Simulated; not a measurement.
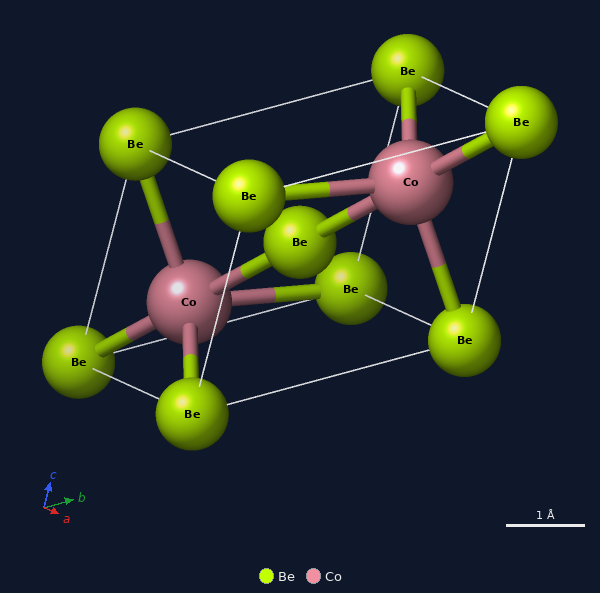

Fig. 1: The structure (ball-and-stick view of the reduced cell, seen slightly off an axis). Near neighbours in the crystal (not all of them lie inside the picture): Be has 8 Co at 2.26 Å; Co has 8 Be at 2.26 Å.

Single-point calculation, with input and output: BeCo

BeCo (4 atoms in the cell), computed with DFT, PBE, PAW with the program's default frozen-core files, scalar-relativistic.

The structure derives from an entry of the Crystallography Open Database. It belongs to a series of runs on one base structure; here: moments marked - in +- held at 135 degrees to the others, PAW files.

### Output
```
settings of this run that can trade accuracy for cost: output.eigenvalues: false. Do not mix this run's numbers with those of runs without the same settings; the input reference describes each key
Engine: dft, aarch64-unknown-linux-gnu
Pseudopotentials: kind: paw
Pseudopotential: Be, paw, valence charge 2, recommended cutoff 420 eV (normal), Be.paw
Pseudopotential: Co, paw, valence charge 17, recommended cutoff 420 eV (normal), Co.paw
Functional definition: PBE
  parameter kappa = 0.804
  parameter beta = 0.06672455060314922
  exchange = pbe_x(kappa = kappa, mu = beta*pi^2/3)
  correlation = pbe_c(beta = beta)
Crystal: 4 atoms, lattice volume = 35.396 Å³
Basis set: ecut = 420 eV, 701 PW (Γ)
Bands: 46, of which v1, the nominal top of the filled ones, is band 38 counted from 1 (37 counted from 0)
Symmetry: 96 space group operations + 96 with time reversal
Moments: of one size on atoms that these operations exchange, one fixing the others by the rotation that the starting moments gave each, and all in one plane where the starting moments lie in one or along one axis (crystal.symmetry.detect: false holds none)
k-points: 56 of 1331
Non-local potential: Be, projectors of the file, l = 0: 2, l = 1: 2, l = 2: 1
Non-local potential: Co, projectors of the file, l = 0: 3, l = 1: 2, l = 2: 3, l = 3: 1
PAW form: soft (Blöchl's): semilocal exchange-correlation on the pseudo side does not see the compensation charge
PAW one-centre angular grid: Be, 110 points (default); XC on 64 Gauss nodes
PAW one-centre angular grid: Co, 590 points (default); XC on 64 Gauss nodes
Initial density: superposition of atomic densities (chi_scale 0.1, normalization cell)
Starting moments: Σ|m| = 0.8 μB on 2 of 4 sites
Initial wavefunctions: pseudopotential atomic-orbital guess
Functional: x = pbe(κ = 0.804, μ = 0.2195149727645171), c = pbe(β = 0.06672455060314922)
iter 1 solved again at ethr=1.78e-3 eV; its pass at ethr=3.10e-3 eV (dr2=6.76e-1 eV) is discarded
SCF iter   1: F=-10438.536925 eV  HF=-10439.160032 eV  |F-HF|=6.23e-1  |Δ(HF+E_count)|=         —  Δρ=6.32e-2  dr2=6.89e-1  dr2_m=6.15e-2  ethr=1.78e-3  |M|=3.01e-1 ∫|m|=5.58e-1 μB  |m|>n=0.0e0 m-floor=0.0e0 τ_xc=1.1e-3 mc-row=0.0e0  β_m=0.30  ⟨swp⟩=1.3  Hψ=12709  notcnv=0
preconditioner: auto → Kerker (q_TF=auto, 2.761 Å⁻¹)  [metal: Δε(μ)=0.004 eV  Ē_g=5.676 eV  σ=0.050 eV  W_gap=0.02  n_scr=14 (ndim 8)  ℏωp=29.3 eV  f_vac=0.000  D(μ)=4.83/eV (n_scr^D=64)]
spin=Noncollinear: Kerker preconditioning applied to the charge; magnetization (m_x, m_y, m_z) channels mix plain (no charge-response kernel on spin).
SCF iter   2: F=-10438.984321 eV  HF=-10439.036748 eV  |F-HF|=5.24e-2  |Δ(HF+E_count)|=   1.23e-1  Δρ=1.99e-2  dr2=2.32e-2  dr2_m=3.98e-2  ethr=1.78e-3  |M|=1.99e-1 ∫|m|=4.87e-1 μB  |m|>n=0.0e0 m-floor=0.0e0 τ_xc=7.2e-4 mc-row=0.0e0  β_m=0.33  ⟨swp⟩=2.0  Hψ=3907  notcnv=0
SCF iter   3: F=-10439.002978 eV  HF=-10439.013792 eV  |F-HF|=1.08e-2  |Δ(HF+E_count)|=   2.30e-2  Δρ=1.73e-2  dr2=1.29e-2  dr2_m=3.26e-2  ethr=6.10e-5  |M|=1.86e-1 ∫|m|=4.47e-1 μB  |m|>n=0.0e0 m-floor=0.0e0 τ_xc=6.8e-4 mc-row=0.0e0  β_m=0.33  ⟨swp⟩=2.0  Hψ=4435  notcnv=0  defer=89
SCF iter   4: F=-10439.002818 eV  HF=-10439.012318 eV  |F-HF|=9.50e-3  |Δ(HF+E_count)|=   1.47e-3  Δρ=1.40e-2  dr2=1.50e-2  dr2_m=1.99e-2  ethr=3.40e-5  |M|=1.67e-1 ∫|m|=3.71e-1 μB  |m|>n=0.0e0 m-floor=0.0e0 τ_xc=5.5e-4 mc-row=0.0e0  β_m=0.68  ⟨swp⟩=2.0  Hψ=4808  notcnv=0  defer=89
SCF iter   5: F=-10439.027815 eV  HF=-10439.022222 eV  |F-HF|=5.59e-3  |Δ(HF+E_count)|=   9.90e-3  Δρ=2.62e-2  dr2=3.57e-3  dr2_m=6.54e-2  ethr=3.40e-5  |M|=7.10e-2 ∫|m|=2.27e-1 μB  |m|>n=0.0e0 m-floor=0.0e0 τ_xc=7.3e-5 mc-row=0.0e0  β_m=0.53  ⟨swp⟩=2.0  Hψ=5004  notcnv=0  defer=101
SCF iter   6: F=-10439.010222 eV  HF=-10439.016661 eV  |F-HF|=6.44e-3  |Δ(HF+E_count)|=   5.56e-3  Δρ=8.67e-3  dr2=1.49e-2  dr2_m=1.23e-3  ethr=9.38e-6  |M|=5.47e-2 ∫|m|=1.18e-1 μB  |m|>n=0.0e0 m-floor=0.0e0 τ_xc=9.4e-5 mc-row=0.0e0  β_m=0.76  ⟨swp⟩=2.0  Hψ=4031  notcnv=0  defer=101
SCF iter   7: F=-10439.012992 eV  HF=-10439.019493 eV  |F-HF|=6.50e-3  |Δ(HF+E_count)|=   2.83e-3  Δρ=5.83e-3  dr2=8.10e-3  dr2_m=1.82e-3  ethr=9.38e-6  |M|=8.80e-3 ∫|m|=6.73e-2 μB  |m|>n=0.0e0 m-floor=0.0e0 τ_xc=2.0e-5 mc-row=0.0e0  β_m=0.88  ⟨swp⟩=2.0  Hψ=4958  notcnv=0  defer=101
SCF iter   8: F=-10439.018527 eV  HF=-10439.018639 eV  |F-HF|=1.11e-4  |Δ(HF+E_count)|=   8.54e-4  Δρ=1.45e-3  dr2=3.54e-4  dr2_m=5.97e-5  ethr=9.38e-6  |M|=2.67e-3 ∫|m|=1.35e-2 μB  |m|>n=0.0e0 m-floor=0.0e0 τ_xc=1.3e-6 mc-row=0.0e0  β_m=0.94  ⟨swp⟩=2.0  Hψ=3939  notcnv=0  defer=101
SCF iter   9: F=-10439.018666 eV  HF=-10439.018671 eV  |F-HF|=5.48e-6  |Δ(HF+E_count)|=   3.24e-5  Δρ=1.71e-4  dr2=9.87e-6  dr2_m=3.11e-6  ethr=9.32e-7  |M|=1.46e-3 ∫|m|=4.49e-3 μB  |m|>n=0.0e0 m-floor=0.0e0 τ_xc=2.1e-7 mc-row=0.0e0  β_m=0.97  ⟨swp⟩=2.3  Hψ=4307  notcnv=0  defer=100
SCF iter  10: F=-10439.018670 eV  HF=-10439.018671 eV  |F-HF|=5.30e-7  |Δ(HF+E_count)|=   4.83e-7  Δρ=5.95e-5  dr2=7.63e-7  dr2_m=1.80e-8  ethr=2.60e-8  |M|=2.96e-4 ∫|m|=5.83e-4 μB  |m|>n=0.0e0 m-floor=0.0e0 τ_xc=4.4e-9 mc-row=0.0e0  β_m=0.99  ⟨swp⟩=2.0  Hψ=3597  notcnv=0  defer=100
iter 11 did not close the SCF: its close was put off for a magnetic moment that had not settled (scf_convergence_deferred on its scf_iter line)
SCF iter  11: F=-10439.018670 eV  HF=-10439.018670 eV  |F-HF|=3.11e-8  |Δ(HF+E_count)|=   4.79e-8  Δρ=1.28e-5  dr2=4.19e-8  dr2_m=1.61e-9  ethr=2.63e-10  |M|=3.59e-5 ∫|m|=9.12e-5 μB  |m|>n=0.0e0 m-floor=0.0e0 τ_xc=1.0e-10 mc-row=0.0e0  β_m=0.99  ⟨swp⟩=2.0  Hψ=6386  notcnv=0
iter 12 did not close the SCF: its close was put off for a magnetic moment that had not settled (scf_convergence_deferred on its scf_iter line)
SCF iter  12: F=-10439.018670 eV  HF=-10439.018670 eV  |F-HF|=1.15e-9  |Δ(HF+E_count)|=   2.60e-9  Δρ=2.30e-6  dr2=1.42e-9  dr2_m=1.65e-10  ethr=1.10e-10  |M|=8.16e-6 ∫|m|=2.44e-5 μB  |m|>n=0.0e0 m-floor=0.0e0 τ_xc=7.1e-12 mc-row=0.0e0  β_m=1.00  ⟨swp⟩=1.0  Hψ=5744  notcnv=0
SCF iter  13: F=-10439.018670 eV  HF=-10439.018670 eV  |F-HF|=1.82e-12  |Δ(HF+E_count)|=  1.82e-12  Δρ=3.78e-7  dr2=3.80e-12  dr2_m=1.38e-11  ethr=3.73e-12  |M|=3.30e-8 ∫|m|=4.19e-6 μB  |m|>n=0.0e0 m-floor=0.0e0 τ_xc=2.1e-13 mc-row=0.0e0  ⟨swp⟩=1.0  Hψ=6271  notcnv=0
WARN: the starting moments were not kept: the SCF closed with an absolute magnetisation of 4.1e-6 μB, where they sum to 0.8 μB in size (2 sites). That is at most 0.1 of that sum. Measured as dr2_m measures the in/out step, that magnetisation stands 1.2e-11 eV from none, at or under the dr2_threshold of 1.0e-7 eV: it is no larger than a step whose dr2_m would equal this threshold. The system may hold no moment; this SCF shows only that its start led to no more than that. To try another start: raise the starting moments (crystal.atoms[].spin, magnetization.per_species, magnetization.initial_magnetization, or on a non-collinear deck that types none of these the spinor_matrix: blocks that start its atoms; where the total moment is fixed, keep their sum and leave initial_magnetization as it is; typed ones take the place of any that the run laid by itself, positive ones on a crystal's lanthanoids without a Hubbard term where scf.initial_density.shell_occupations: [] is typed) or, if the notice of its spin-set hold's release reads "site moments contracting" or "site moments show no strong build", lengthen the hold (scf.mixing.spin_hold: { on: { confirm: 4 } }). Each may lead to a state that holds a moment.
SCF 1 converged in 13 iterations: F = -10439.018670 eV  dr2 = 3.80e-12
  greatest PAW one-centre occupation: 1.000 electrons in one spin orbital (limit 2), on the Co atom at site 3 (counted from 0), in its partial waves of l = 0
```

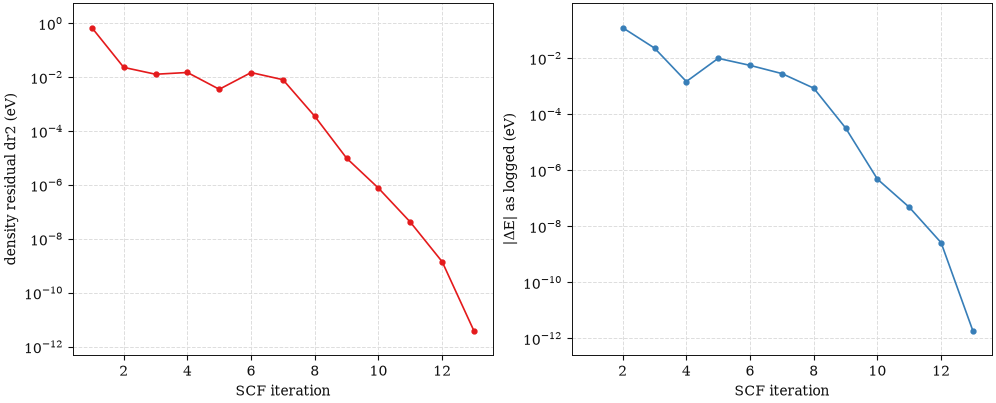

Fig. 2: Convergence of the self-consistent field: density residual dr2 and size of the energy change against the SCF iteration. The residual comes down, with one marked jump up, by a factor of about 4, at step 6.

```
SCF converged after 13 iterations
Stability not checked: this state was not tested for a lower state beside it, because a magnetisation constraint still acts at the end of the SCF (magnetization_constraint; see scf.lower_state_search)
Magnetization: |M| = 0.0000 μB,  M = (+0.0000, +0.0000, +0.0000) μB
Absolute magnetization: 0.0000 μB (∫|m|, with the PAW one-centre terms)
  site 0: m = (+0.0000, +0.0000, +0.0000) μB, |m| = 0.0000 μB  (R = 0.93 Å)
  site 1: m = (+0.0000, -0.0000, +0.0000) μB, |m| = 0.0000 μB  (R = 0.93 Å)
  site 2: m = (-0.0000, +0.0000, +0.0000) μB, |m| = 0.0000 μB  (R = 0.93 Å)
  site 3: m = (+0.0000, -0.0000, -0.0000) μB, |m| = 0.0000 μB  (R = 0.93 Å)
--- Magnetisation constraints (ε_frz = 1.0e-4 eV) ---
  site  kind           target                            achieved (μB)             |Δ|max (μB)  g (eV/μB)                     λ_eff  esc  ok   flags
  2     per_site_axis  ê (+0.000, +0.000, +1.000) ≥0.00  (-0.000, +0.000, +0.000)  8.75e-7      (-1.8e-6, +2.2e-44, +0.0e0)   1.000  0    yes
  3     per_site_axis  ê (+0.707, +0.000, -0.707) ≥0.00  (+0.000, -0.000, -0.000)  6.19e-7      (-1.2e-6, -2.2e-44, -1.2e-6)  1.000  0    yes
Free energy (F): -10439.018670 eV
Harris-Foulkes:  -10439.018670 eV  (|F-HF|=1.82e-12)
Internal energy: -10438.974902 eV  (E = F + TS)
E sigma→0 (E₀):  -10438.996786 eV
Entropy (-TS):   -0.043769 eV (-10.942 meV/atom)
Fermi energy:    14.349372 eV
--- Per-component energies (eV) ---
  E_band       = -574.586630
  E_kinetic    = 955.138208
  E_local      = -6803.200004  (includes V_loc(G=0)·N_el)
  E_nonlocal   = 917.053191
  E_hartree    = 2896.783643
  E_xc         = -359.414427
  E_vxc        = -454.499793  (∫ρ·V_xc dr)
  E_paw        = -3150.451954  (= ΣΔE_a)
  E_vpaw       = -982.645939  (= ΣTr[D̂ρ^β])
  E_aug_tail   = 0.000237  (compensation charges beyond the density's cutoff)
  E_constr_dc  = 0.000000  (∫m·b dr)
  E_ewald      = -4894.883795
  E_smearing   = -0.043769  (= −TS)
  E_closure    = -0.000000  (closes the sum)
  E_penalty    = 0.000000  (constraint; not in F)
  Σ components = -10439.018670   (vs F -10439.018670, Δ=0.00e0)
settings of this run that can trade accuracy for cost: output.eigenvalues: false. Do not mix this run's numbers with those of runs without the same settings; the input reference describes each key
```

This output came from the following input.

### Input
```yaml
crystal:
  lattice:
    - [2.606, 2.606, 0.0]
    - [2.606, 0.0, 2.606]
    - [2.606, 0.0, -2.606]
  atoms:
    - { symbol: Be, position: [0.0, 0.0, 0.0] }
    - { symbol: Be, position: [0.0, 0.5, 0.5] }
    - { symbol: Co, position: [0.5, 0.25, 0.75], spin: 0.4, spin_axis: [0.0, 0.0, 1.0] }
    - { symbol: Co, position: [0.5, 0.75, 0.25], spin: 0.4, spin_axis: [0.70710678, 0.0, -0.70710678] }
magnetization:
  noncollinear: true
  spin_locking: { lock_directions: true }
kpoints:
  mp_grid: { grid: [11, 11, 11] }
scf:
  occupations: { method: fermi_dirac, width: 0.05 }
  max_iter: 150
  lower_state_search: "off"
hamiltonian:
  xc: pbe
  pseudopotentials: { kind: paw }
output:
  eigenvalues: false
```

Launched with:
```bash
dft run input.yaml --threads 2 --pin off --max-ram 6144MiB --backend cpu --events-out ev --progress --plain --runs-dir out
```

### Summary

| quantity | value |
| --- | --- |
| outcome | converged |
| space group (tolerance 0.01 Å) | Pm-3m (221) |
| electrons treated | 38 |
| free energy | −10439.0187 eV |
| Fermi energy | 14.349 eV |
| net moment of the cell | 0.00 μB |
| integrated absolute moment | 0.00 μB |
| hardware | 2 threads of Arm Neoverse V1, 24 GiB of memory available, shared host |
| wall time | 22 s (CPU time 44 s) |
| peak memory | 0.43 GiB |

The program warns: some starting moments were not kept.
